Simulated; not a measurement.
# Run report: MgMnCl2, geometry relaxation (part 1 of 3)

The run: geometry relaxation of MgMnCl2 (4 atoms in the cell). Method and program: DFT PBE+D3(BJ), scalar-relativistic, plane waves, PAW, spin-polarised.

The structure derives from an entry of the Crystallography Open Database. It belongs to a series of runs on one base structure; here: 1 Mg put on empty site 1 of 1 host cells, relaxed. Figures and captions count atoms from 1; the log counts them from 0 in places.

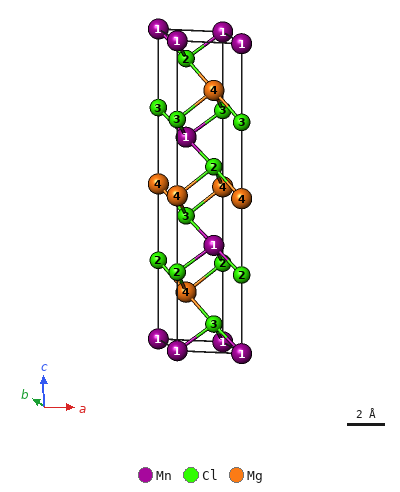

Fig. 1: The structure as given in the input (ball-and-stick view of the cell 3 times as large as that of the calculation, set on its symmetry axes, seen slightly off an axis; atoms are numbered from 1 in the order of the input). Near neighbours in the crystal (not all of them lie inside the picture): Mn has 6 Cl at 2.53 Å; Cl has 3 Mg at 2.60 Å and 3 Mn at 2.53 Å; Mg has 6 Cl at 2.60 Å.

## Results in brief

```json
{"quantity": "outcome", "value": "converged"}
{"quantity": "space group (tolerance 0.01 Å)", "value": "R-3m (166)"}
{"quantity": "electrons treated", "value": "39"}
{"quantity": "free energy", "value": "−7985.1134 eV"}
{"quantity": "Fermi energy", "value": "6.579 eV"}
{"quantity": "gap on the k-point mesh", "value": "none (metallic)"}
{"quantity": "net moment of the cell", "value": "4.82 μB"}
{"quantity": "integrated absolute moment", "value": "4.82 μB"}
{"quantity": "pressure", "value": "−0.01 GPa"}
{"quantity": "final volume", "value": "93.27 Å³"}
{"quantity": "largest force (length of the vector) at the end", "value": "0.007 eV/Å"}
{"quantity": "final cell", "value": "a = 9.193 Å, b = 9.193 Å, c = 9.193 Å, α = 21.72°, β = 21.72°, γ = 21.72°"}
{"quantity": "hardware", "value": "2 threads of AMD EPYC (Zen 5), 16 GiB of memory available, shared host"}
{"quantity": "wall time", "value": "25 s (CPU time 46 s)"}
{"quantity": "peak memory", "value": "0.53 GiB"}
```

## The input
```yaml
crystal:
  lattice:
    - [1.8303851296, 1.0567733473, 5.818843113]
    - [-1.8303851296, 1.0567733473, 5.818843113]
    - [0.0, -2.1135466945, 5.818843113]
  atoms:
    - { symbol: Mn, position: [0.0, 0.0, 0.0], spin: 3.72 }
    - { symbol: Cl, position: [0.2537291407, 0.2537291407, 0.2537291407] }
    - { symbol: Cl, position: [0.7462708593, 0.7462708593, 0.7462708593] }
    - { symbol: Mg, position: [0.5, 0.5, 0.5] }
basis:
  ecutwfc: 420
kpoints:
  mp_grid: { grid: [6, 6, 6] }
hamiltonian:
  xc: pbe
  dispersion: d3bj
scf:
  occupations: { method: gaussian, width: 0.1 }
output:
  forces: true
  stress: true
  eigenvalues: true
  populations: true
magnetization:
  spin_polarized: true
relax:
  adjacent_minimum: "off"
  f_tol: 0.0325
  max_steps: 70
  cell: { stress_tol: 0.24 }
```

Run as:
```bash
dft run input.yaml --threads 2 --pin off --max-ram 5120MiB --backend cpu --events-out ev --progress --plain --runs-dir out
```

## The program's output
```
basis.fft_grid_basis auto: the FFT boxes are laid along the combinations [[1, 0, -1], [0, 1, -1], [0, 0, 1]] of the cell's own vectors, 3.661, 3.661 and 6.191 Å long. The dense box has 25×25×45 points. Along the cell's own vectors, as sized, it would have 45×45×45, 3.24 times as many. Of the 12 symmetry operations that the crystal satisfies within crystal.symmetry.tolerance (time reversal apart; of a slab, those that keep its plane) the dense box along the cell's own vectors carries 12, and the one as laid loses 8 of those. basis.fft_grid_basis: typed keeps the cell's own vectors: state it where this run's energies or levels are differenced outside the engine with another run's, or held beside a run that keeps those vectors.
Engine: dft, x86_64-unknown-linux-gnu
Pseudopotentials: kind: paw
Pseudopotential: Mn, paw, valence charge 15, recommended cutoff 420 eV (normal), Mn.paw
Pseudopotential: Cl, paw, valence charge 7, recommended cutoff 420 eV (normal), Cl.paw
Pseudopotential: Mg, paw, valence charge 10, recommended cutoff 420 eV (normal), Mg.paw
Functional definition: PBE
  parameter kappa = 0.804
  parameter beta = 0.06672455060314922
  exchange = pbe_x(kappa = kappa, mu = beta*pi^2/3)
  correlation = pbe_c(beta = beta)
Crystal: 4 atoms, lattice volume = 67.532 Å³
Basis set: ecut = 420 eV, 1303 PW (Γ), FFT grids on a1−a3, a2−a3, a3, exchange–correlation on 50×50×90 points (8 copies of the dense FFT grid, shifted against one another)
Bands: 26, of which v1, the nominal top of the filled ones, is band 20 counted from 1 (19 counted from 0)
Symmetry: 12 space group operations
Space group: R-3m (ITA 166), of the structure as read, at distance tolerance 4.1e-5 Å
Magnetic group: BNS 166.97 (UNI 1327), of the structure as read, at distance tolerance 4.1e-5 Å
k-points: 32 of 216
Non-local potential: Mn, projectors of the file, l = 0: 3, l = 1: 2, l = 2: 3, l = 3: 1
Non-local potential: Cl, projectors of the file, l = 0: 2, l = 1: 2, l = 2: 2
Non-local potential: Mg, projectors of the file, l = 0: 3, l = 1: 2, l = 2: 1
PAW form: soft (Blöchl's): semilocal exchange-correlation on the pseudo side does not see the compensation charge
PAW one-centre angular grid: Mn, 590 points (default); XC on 64 Gauss nodes
PAW one-centre angular grid: Cl, 110 points (default); XC on 64 Gauss nodes
PAW one-centre angular grid: Mg, 110 points (default); XC on 64 Gauss nodes
Initial density: superposition of atomic densities (chi_scale 0.1, normalization cell, long waves kept (reshape's long-wave potential 0.02 eV rms))
Starting moments: Σ|m| = 3.72 μB on 1 of 4 sites
Initial wavefunctions: pseudopotential atomic-orbital guess
Functional: x = pbe(κ = 0.804, μ = 0.2195149727645171), c = pbe(β = 0.06672455060314922)
SCF iter   1: F=—  HF=-7984.675509 eV  |F-HF|=—  |Δ(HF+E_count)|=         —  Δρ=1.13e-1 (↑1.07e-1 ↓1.13e-1)  dr2=3.73e1  dr2_m=1.07e-1  M=3.194 μB ∫|m|=3.273 μB  β_m=0.30  ethr=3.10e-3  ⟨swp⟩=5.6  Hψ=6478  notcnv=0
Mixer restart at iter 1: flushing history
preconditioner: auto → Kerker (q_TF=auto, 2.490 Å⁻¹)  [metal: Δε(μ)=0.006 eV  Ē_g=9.729 eV  σ=0.100 eV  W_gap=0.03  n_scr=22 (ndim 8)  ℏωp=21.7 eV  f_vac=0.000  D(μ)=5.50/eV (n_scr^D=60)]
spin=Collinear: Kerker preconditioning applied to the charge; magnetization (m = ρ↑ − ρ↓) channel mixes plain (no charge-response kernel on spin).
SCF iter   2: F=—  HF=-7984.192031 eV  |F-HF|=—  |Δ(HF+E_count)|=   4.83e-1  Δρ=4.22e-2 (↑3.87e-2 ↓4.22e-2)  dr2=7.86e0  dr2_m=1.92e-2  M=3.391 μB ∫|m|=3.527 μB  β_m=0.38  ethr=3.10e-3  ⟨swp⟩=3.3  Hψ=4239  notcnv=0  defer=67
SCF iter   3: F=—  HF=-7984.038929 eV  |F-HF|=—  |Δ(HF+E_count)|=   1.53e-1  Δρ=1.77e-2 (↑1.64e-2 ↓1.77e-2)  dr2=1.61e0  dr2_m=1.89e-2  M=3.345 μB ∫|m|=3.570 μB  β_m=0.57  ethr=3.10e-3  ⟨swp⟩=3.2  Hψ=3395  notcnv=0  defer=66
SCF iter   4: F=—  HF=-7983.506839 eV  |F-HF|=—  |Δ(HF+E_count)|=   5.32e-1  Δρ=1.11e-2 (↑1.11e-2 ↓1.04e-2)  dr2=2.02e-1  dr2_m=1.19e-3  M=3.300 μB ∫|m|=3.647 μB  β_m=0.78  ethr=3.10e-3  ⟨swp⟩=2.5  Hψ=2795  notcnv=0  defer=71
SCF iter   5: F=—  HF=-7983.636430 eV  |F-HF|=—  |Δ(HF+E_count)|=         —  Δρ=8.46e-3 (↑2.81e-3 ↓8.46e-3)  dr2=2.30e-2  dr2_m=1.76e-2  M=3.407 μB ∫|m|=3.793 μB  β_m=0.78  ethr=5.19e-4  ⟨swp⟩=2.0  Hψ=2758  notcnv=0  defer=73
Mixer restart at iter 5: flushing history
SCF iter   6: F=—  HF=-7983.656642 eV  |F-HF|=—  |Δ(HF+E_count)|=   2.02e-2  Δρ=4.49e-3 (↑4.49e-3 ↓2.98e-3)  dr2=2.37e-3  dr2_m=7.89e-3  M=3.427 μB ∫|m|=3.835 μB  β_m=0.89  ethr=5.90e-5  ⟨swp⟩=2.1  Hψ=3125  notcnv=0  defer=73
SCF iter   7: F=—  HF=-7983.655585 eV  |F-HF|=—  |Δ(HF+E_count)|=   1.06e-3  Δρ=3.18e-3 (↑1.52e-3 ↓3.18e-3)  dr2=1.56e-2  dr2_m=5.20e-4  M=3.436 μB ∫|m|=3.862 μB  β_m=0.88  ethr=6.09e-6  ⟨swp⟩=2.2  Hψ=3457  notcnv=0  defer=73
SCF iter   8: F=—  HF=-7983.654183 eV  |F-HF|=—  |Δ(HF+E_count)|=   1.40e-3  Δρ=7.88e-4 (↑4.45e-4 ↓7.88e-4)  dr2=7.13e-4  dr2_m=4.31e-5  M=3.431 μB ∫|m|=3.873 μB  β_m=0.94  ethr=6.09e-6  ⟨swp⟩=2.1  Hψ=3241  notcnv=0  defer=73
SCF iter   9: F=—  HF=-7983.654600 eV  |F-HF|=—  |Δ(HF+E_count)|=   4.16e-4  Δρ=2.79e-4 (↑1.70e-4 ↓2.79e-4)  dr2=1.08e-4  dr2_m=5.25e-6  M=3.419 μB ∫|m|=3.866 μB  β_m=0.97  ethr=1.83e-6  ⟨swp⟩=2.2  Hψ=2589  notcnv=0  defer=73
SCF iter  10: F=—  HF=-7983.654606 eV  |F-HF|=—  |Δ(HF+E_count)|=   6.47e-6  Δρ=8.07e-5 (↑4.22e-5 ↓8.07e-5)  dr2=6.28e-6  dr2_m=9.19e-7  M=3.415 μB ∫|m|=3.867 μB  β_m=0.98  ethr=2.77e-7  ⟨swp⟩=2.0  Hψ=2688  notcnv=0  defer=73
SCF iter  11: F=—  HF=-7983.654624 eV  |F-HF|=—  |Δ(HF+E_count)|=   1.79e-5  Δρ=4.80e-5 (↑3.38e-5 ↓4.80e-5)  dr2=4.46e-6  dr2_m=1.16e-7  M=3.413 μB ∫|m|=3.868 μB  β_m=0.99  ethr=1.61e-8  ⟨swp⟩=2.0  Hψ=2914  notcnv=0  defer=73
SCF iter  12: F=—  HF=-7983.654624 eV  |F-HF|=—  |Δ(HF+E_count)|=   5.13e-8  Δρ=1.57e-5 (↑7.13e-6 ↓1.57e-5)  dr2=3.26e-7  dr2_m=2.81e-8  M=3.412 μB ∫|m|=3.868 μB  β_m=1.00  ethr=1.14e-8  ⟨swp⟩=2.4  Hψ=2288  notcnv=0  defer=73
SCF iter  13: F=—  HF=-7983.654624 eV  |F-HF|=—  |Δ(HF+E_count)|=   7.66e-8  Δρ=6.26e-6 (↑2.34e-6 ↓6.26e-6)  dr2=2.65e-8  dr2_m=1.02e-8  M=3.411 μB ∫|m|=3.868 μB  β_m=1.00  ethr=8.35e-10  ⟨swp⟩=2.5  Hψ=2517  notcnv=0  defer=73
SCF iter  14: F=-7983.654624 eV  HF=-7983.654624 eV  |F-HF|=8.69e-8  |Δ(HF+E_count)|=   1.45e-8  Δρ=8.38e-6 (↑1.83e-6 ↓8.38e-6)  dr2=9.97e-8  dr2_m=7.14e-9  M=3.411 μB ∫|m|=3.869 μB  ethr=6.79e-11  ⟨swp⟩=6.5  Hψ=6749  notcnv=0
WARN: dispersion: an atom stands within reach of a switch of its C6 between two reference coordination numbers of its element: through that C6 alone, e_disp changes by 0.025 eV or more while the distances to its neighbours run over a stretch of 0.05 Å that contains this geometry (sites counted from 0 in the run's list of atoms or, in a supercell that it derives, in that cell's: here a list of 4) — site 0 (Mn): coordination number 5.587 (about 5.12 to 6.05 with every neighbour 0.05 Å farther or nearer), switch near 5.763 between the references 1.641 (weight 1.00) and 9.885 (weight 0.00), e_disp changing by some 0.25 eV. This is how the published method behaves, and the energy and the forces stay consistent. Where you compare this geometry's total energy with another's, compare their components.e_disp too, and, where the geometries are yours to choose, keep both on one side of the switch, which a site's coordination number tells: a relaxation that ends in reach of it can search the other side under relax.adjacent_minimum: search, except where no move that the cell, the constraints and the symmetry allow carries the atom there
SCF 1 converged in 14 iterations: F = -7983.654624 eV  dr2 = 9.97e-8
  greatest PAW one-centre occupation: 1.005 electrons in one spin orbital (limit 2), on the Mn atom at site 0 (counted from 0), in its partial waves of l = 1
relax step   1: F+E_penalty+E_count = -7983.65462397 eV  Δ(F+E_penalty+E_count) = +0.000e0 eV  max|allowed force component| = 1.059e-1 eV/Å  Δτ_max = 0.0000 Å  P = +4.778 GPa  Ω = 67.532 Å³  (14 SCF iters, dr2 threshold 1.00e-7 eV, accepted)
Crystal: 4 atoms, lattice volume = 70.818 Å³
Basis set: ecut = 420 eV, 1411 PW (Γ), FFT grids on a1−a3, a2−a3, a3, exchange–correlation on 50×50×90 points (8 copies of the dense FFT grid, shifted against one another)
Initial density: handed on by an earlier stage of this run
Starting moments: Σ|m| = 3.72 μB on 1 of 4 sites; this step starts from the density that it was given
Initial wavefunctions: those handed on with the density
iter 1 solved again at ethr=5.03e-4 eV; its pass at ethr=3.10e-3 eV (dr2=1.96e-1 eV) is discarded
SCF iter   1: F=—  HF=-7983.743539 eV  |F-HF|=—  |Δ(HF+E_count)|=         —  Δρ=1.06e-2 (↑2.00e-3 ↓1.06e-2)  dr2=1.95e-1  dr2_m=1.49e-2  M=3.527 μB ∫|m|=4.037 μB  β_m=0.30  ethr=5.03e-4  ⟨swp⟩=1.0  Hψ=8449  notcnv=0
preconditioner: auto → Kerker (q_TF=auto, 2.470 Å⁻¹)  [metal: Δε(μ)=0.024 eV  Ē_g=10.068 eV  σ=0.100 eV  W_gap=0.13  n_scr=22 (ndim 8)  ℏωp=21.2 eV  f_vac=0.000  D(μ)=3.90/eV (n_scr^D=34)]
spin=Collinear: Kerker preconditioning applied to the charge; magnetization (m = ρ↑ − ρ↓) channel mixes plain (no charge-response kernel on spin).
SCF iter   2: F=—  HF=-7983.753402 eV  |F-HF|=—  |Δ(HF+E_count)|=   9.86e-3  Δρ=6.30e-3 (↑3.22e-3 ↓6.30e-3)  dr2=6.68e-2  dr2_m=1.22e-2  M=3.529 μB ∫|m|=4.039 μB  β_m=0.46  ethr=5.00e-4  ⟨swp⟩=2.1  Hψ=2289  notcnv=0
SCF iter   3: F=—  HF=-7983.750639 eV  |F-HF|=—  |Δ(HF+E_count)|=   2.76e-3  Δρ=2.81e-3 (↑1.64e-3 ↓2.81e-3)  dr2=2.58e-2  dr2_m=2.21e-3  M=3.535 μB ∫|m|=4.046 μB  β_m=0.56  ethr=1.71e-4  ⟨swp⟩=1.3  Hψ=1958  notcnv=0
SCF iter   4: F=—  HF=-7983.744641 eV  |F-HF|=—  |Δ(HF+E_count)|=   6.00e-3  Δρ=1.53e-3 (↑6.08e-4 ↓1.53e-3)  dr2=2.91e-3  dr2_m=3.36e-4  M=3.527 μB ∫|m|=4.040 μB  β_m=0.78  ethr=6.60e-5  ⟨swp⟩=1.8  Hψ=2060  notcnv=0  defer=14
SCF iter   5: F=—  HF=-7983.746642 eV  |F-HF|=—  |Δ(HF+E_count)|=   2.00e-3  Δρ=3.08e-4 (↑3.08e-4 ↓1.37e-4)  dr2=2.59e-4  dr2_m=1.69e-5  M=3.509 μB ∫|m|=4.023 μB  β_m=0.83  ethr=7.47e-6  ⟨swp⟩=2.3  Hψ=2859  notcnv=0  defer=10
SCF iter   6: F=—  HF=-7983.746605 eV  |F-HF|=—  |Δ(HF+E_count)|=   3.69e-5  Δρ=1.50e-4 (↑1.36e-4 ↓1.50e-4)  dr2=7.88e-5  dr2_m=3.92e-7  M=3.507 μB ∫|m|=4.019 μB  β_m=0.92  ethr=6.64e-7  ⟨swp⟩=1.4  Hψ=2081  notcnv=0  defer=8
SCF iter   7: F=—  HF=-7983.746605 eV  |F-HF|=—  |Δ(HF+E_count)|=   8.89e-7  Δρ=2.20e-5 (↑2.17e-5 ↓2.20e-5)  dr2=1.85e-6  dr2_m=2.28e-8  M=3.507 μB ∫|m|=4.019 μB  β_m=0.94  ethr=2.02e-7  ⟨swp⟩=2.0  Hψ=1916  notcnv=0  defer=8
SCF iter   8: F=—  HF=-7983.746605 eV  |F-HF|=—  |Δ(HF+E_count)|=   3.73e-8  Δρ=3.06e-5 (↑1.74e-5 ↓3.06e-5)  dr2=2.09e-6  dr2_m=4.17e-8  M=3.507 μB ∫|m|=4.018 μB  β_m=0.94  ethr=4.75e-9  ⟨swp⟩=2.0  Hψ=2932  notcnv=0  defer=8
SCF iter   9: F=—  HF=-7983.746605 eV  |F-HF|=—  |Δ(HF+E_count)|=   2.06e-8  Δρ=6.63e-6 (↑3.00e-6 ↓6.63e-6)  dr2=3.36e-8  dr2_m=1.20e-8  M=3.507 μB ∫|m|=4.018 μB  β_m=0.97  ethr=4.75e-9  ⟨swp⟩=2.0  Hψ=1911  notcnv=0  defer=8
SCF iter  10: F=-7983.746605 eV  HF=-7983.746605 eV  |F-HF|=3.39e-8  |Δ(HF+E_count)|=   2.15e-8  Δρ=5.17e-6 (↑1.89e-6 ↓5.17e-6)  dr2=4.06e-8  dr2_m=2.38e-9  M=3.507 μB ∫|m|=4.018 μB  ethr=8.63e-11  ⟨swp⟩=4.8  Hψ=6066  notcnv=0
SCF 2 converged in 10 iterations: F = -7983.746605 eV  dr2 = 4.06e-8
  greatest PAW one-centre occupation: 1.004 electrons in one spin orbital (limit 2), on the Mn atom at site 0 (counted from 0), in its partial waves of l = 1
```
